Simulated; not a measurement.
**C2H9BO4: reading failed and doubtful runs**

Aim: try 3 inputs for C2H9BO4 as typed, read how each ends, and find what has to change.

The runs use an electronic-structure code, Gaussian basis; the settings change from run to run.

## 1. The geometry

The structure was relaxed beforehand with PBE0-D4 in a triple-zeta def2 set.

16 atoms, charge 0, spin multiplicity 1.

Atoms are counted from 1 here; the program's logs count them from 0.

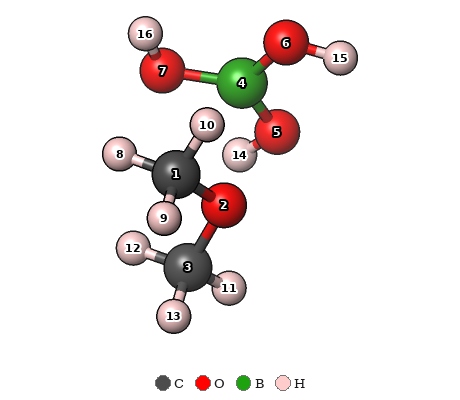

The geometry (carbon dark grey, oxygen red, boron green, hydrogen pink); atoms are numbered from 1 in the order of the file.

Geometry (Å):

```xyz
16
charge 0, multiplicity 1
C     1.11244    0.44123    1.36805
O     1.07699    0.07757    0.01649
C     1.30322   -1.29149   -0.17165
B    -1.54610    0.57979   -0.80632
O    -1.33817   -0.04642   -2.00425
O    -1.32326    1.92173   -0.67720
O    -2.06607   -0.12677    0.24688
H     0.37506   -0.12569    1.95396
H     2.10625    0.26814    1.80417
H     0.87486    1.50352    1.42775
H     1.26788   -1.48485   -1.24394
H     0.53339   -1.89484    0.32979
H     2.28761   -1.59270    0.21321
H    -1.56748   -0.97691   -1.96359
H    -0.92198    2.29377   -1.46522
H    -2.19755    0.43124    1.01608
```

## 2. Attempt 1

Input file in.yaml:

```yaml
crystal:
  periodic: [false, false, false]
  atoms:
    - {symbol: C, position_ang: [1.168980, 0.438183, 1.396704]}
    - {symbol: O, position_ang: [1.078594, 0.059586, -0.016833]}
    - {symbol: C, position_ang: [1.309441, -1.256318, -0.162587]}
    - {symbol: B, position_ang: [-1.613700, 0.554551, -0.787591]}
    - {symbol: O, position_ang: [-1.332732, -0.064467, -1.997848]}
    - {symbol: O, position_ang: [-1.342231, 1.934300, -0.664191]}
    - {symbol: O, position_ang: [-2.025590, -0.108889, 0.229507]}
    - {symbol: H, position_ang: [0.361632, -0.139610, 1.957922]}
    - {symbol: H, position_ang: [2.090247, 0.288877, 1.823245]}
    - {symbol: H, position_ang: [0.907589, 1.478242, 1.463535]}
    - {symbol: H, position_ang: [1.241443, -1.472226, -1.254451]}
    - {symbol: H, position_ang: [0.588241, -1.924212, 0.297505]}
    - {symbol: H, position_ang: [2.334183, -1.565019, 0.167249]}
    - {symbol: H, position_ang: [-1.577476, -0.989484, -1.980148]}
    - {symbol: H, position_ang: [-0.979255, 2.265353, -1.503481]}
    - {symbol: H, position_ang: [-2.184652, 0.396759, 1.007094]}
basis:
  gaussian: {orbitals: cc-pVTZ-DK, final_grid: {core_spheres: 1, valence_spheres: 1, degree: 1}}
total_charge: 1
magnetization: {spin_polarized: true, initial_magnetization: 1}
hamiltonian: {xc: {name: PBE}}
accuracy: high
```

Started as:

```sh
$ dft run in.yaml --threads 4 --pin off --events-out ev --progress --plain --max-ram 11315MiB
```

The program printed:

```text
Functional definition: PBE
  name "PBE"
  cite "Perdew, Burke & Ernzerhof, Phys. Rev. Lett. 77, 3865 (1996) doi:10.1103/PhysRevLett.77.3865"
  parent pbe
  parameter kappa = 0.804
  parameter beta = 0.06672455060314922
  exchange = pbe_x(kappa = kappa, mu = beta*pi^2/3)
  correlation = pbe_c(beta = beta)
6243 factors; integrals over basis functions are off by at most 1.5e-8 eV
mean field evaluation 1: about -11049.9708 eV, gradient 9.1e1 eV
mean field evaluation 2: about -10952.6718 eV, gradient 1.6e2 eV
mean field evaluation 4: about -11070.5711 eV, gradient 3.8e1 eV
mean field evaluation 8: about -11073.9890 eV, gradient 2.2e1 eV
mean field evaluation 16: about -11293.8759 eV, gradient 1.8e1 eV
mean field evaluation 32: about -11338.3148 eV, gradient 2.7e-8 eV
mean field evaluation 64: about -11284.1931 eV, gradient 2.4e1 eV
mean field evaluation 96: about -11342.1661 eV, gradient 7.5e-1 eV
mean field evaluation 128: about -11334.9640 eV, gradient 4.1e1 eV
Error: SIGTERM received: run cancelled behind 150 evaluations of the mean field
```

Wall time 91 s (4 threads of Intel Xeon 6975P-C, shared host).

Diagnosis: The run was stopped at its time limit, after 150 evaluations of the mean field. What it printed up to there is unfinished. Look at the input: basis.gaussian.final_grid.core_spheres is 1; basis.gaussian.final_grid.valence_spheres is 1; basis.gaussian.final_grid.degree is 1. The quadrature can't resolve the density. What to do: use a finer grid. The input also asks for charge 1 and multiplicity 2, not those of the species named; set them back first. Its coordinates are also moved off the relaxed structure.

## 3. Attempt 2

Input file in.yaml:

```yaml
crystal:
  periodic: [false, false, false]
  atoms:
    - {symbol: C, position_ang: [1.112445, 0.441228, 1.368048]}
    - {symbol: O, position_ang: [1.076990, 0.077568, 0.016491]}
    - {symbol: C, position_ang: [1.303217, -1.291490, -0.171649]}
    - {symbol: B, position_ang: [-1.546098, 0.579786, -0.806321]}
    - {symbol: O, position_ang: [-1.338173, -0.046421, -2.004247]}
    - {symbol: O, position_ang: [-1.323260, 1.921729, -0.677202]}
    - {symbol: O, position_ang: [-2.066065, -0.126772, 0.246883]}
    - {symbol: H, position_ang: [0.375061, -0.125689, 1.953960]}
    - {symbol: H, position_ang: [2.106248, 0.268141, 1.804165]}
    - {symbol: H, position_ang: [0.874860, 1.503519, 1.427752]}
    - {symbol: H, position_ang: [1.267884, -1.484854, -1.243943]}
    - {symbol: H, position_ang: [0.533389, -1.894837, 0.329789]}
    - {symbol: H, position_ang: [2.287607, -1.592703, 0.213206]}
    - {symbol: H, position_ang: [-1.567479, -0.976915, -1.963593]}
    - {symbol: H, position_ang: [-0.921980, 2.293769, -1.465218]}
    - {symbol: H, position_ang: [-2.197547, 0.431243, 1.016077]}
basis:
  gaussian: {orbitals: "6-31G*"}
hamiltonian: {xc: {name: HF}}
correlation: {method: mp2, frozen_orbitals: {C: 0}}
output: {forces: true}
```

Launched as before.

The program printed:

```text
Functional definition: HF
  name "HF"
  cite "Fock, Z. Phys. 61, 126 (1930) doi:10.1007/BF01340294"
  parent pbe
  exchange = exact_x
  correlation = 0
Error: "frozen_orbitals" has no count for O
```

Run time: 0.05 s. Hardware: 4 threads of Intel Xeon 6975P-C, shared host.

What is wrong: The program refused the input. Frozen orbitals are typed for one element alone, and the program wants a count for each. Fix: leave frozen_orbitals out, or give every element a count that its core really has.

## 4. Attempt 3

Input file in.yaml:

```yaml
crystal:
  periodic: [true, true, true]
  atoms:
    - {symbol: C, position_ang: [1.076816, 0.542619, 1.229235]}
    - {symbol: O, position_ang: [1.344336, -0.022416, 0.102887]}
    - {symbol: C, position_ang: [1.143010, -0.903843, -0.399723]}
    - {symbol: B, position_ang: [-1.467642, 0.571003, -0.663992]}
    - {symbol: O, position_ang: [-1.170410, 0.116671, -1.958268]}
    - {symbol: O, position_ang: [-1.103679, 1.933213, -0.552608]}
    - {symbol: O, position_ang: [-1.983248, -0.365399, 0.056513]}
    - {symbol: H, position_ang: [0.391192, -0.074787, 1.765554]}
    - {symbol: H, position_ang: [2.174144, 0.044601, 1.654523]}
    - {symbol: H, position_ang: [0.974324, 1.749698, 1.404689]}
    - {symbol: H, position_ang: [1.296892, -1.337349, -1.127076]}
    - {symbol: H, position_ang: [0.510407, -1.754085, 0.282555]}
    - {symbol: H, position_ang: [2.459603, -1.650431, 0.395828]}
    - {symbol: H, position_ang: [-1.702289, -0.960726, -2.055086]}
    - {symbol: H, position_ang: [-0.780228, 2.167865, -1.269982]}
    - {symbol: H, position_ang: [-2.169783, 0.242001, 1.359797]}
basis:
  gaussian: {orbitals: pcseg-2, final_grid: {core_spheres: 20, valence_spheres: 16, degree: 47}}
hamiltonian: {xc: {name: HSE06}}
correlation: {method: rpa, electrons: outside_noble_gas}
```

Launched as before.

The program printed:

```text
Error: YAML parse error: error: line 2 column 3: crystal: missing field `lattice` (a structure is typed as `lattice` and `atoms`, a molecule's as `atoms` in Å alone, or read from a run's directory, `checkpoint`)
 --> <input>:2:3
  |
1 | crystal:
2 |   periodic: [true, true, true]
  |   ^ crystal: missing field `lattice` (a structure is typed as `lattice` and `atoms`, a molecule's as `atoms` in Å alone, or read from a run's directory, `checkpoint`)
3 |   atoms:
4 |     - {symbol: C, position_ang: [1.076816, 0.542619, 1.229235]}
  |
```

Wall time 0.05 s (4 threads of Intel Xeon 6975P-C, shared host).

**Diagnosis.** The program refused the input. The molecule is marked periodic without a cell. Its coordinates are also moved off the relaxed structure (shortest distance 0.82 Å, against 0.96 Å), and have to be restored too. Cure: set periodic to false, or give a lattice.

## 5. How the tries ended

```
attempt           level    ended                                                                                    cause    time
      1  PBE/cc-pVTZ-DK  timeout                                                                           the time limit    91 s
      2      MP2/6-31G*  refused  frozen orbitals are typed for one element alone, and the program wants a count for each  0.05 s
      3     RPA/pcseg-2  refused                                           the molecule is marked periodic without a cell  0.05 s
```

In words: 1 timeout, 2 refused. A refusal costs next to no computing time.
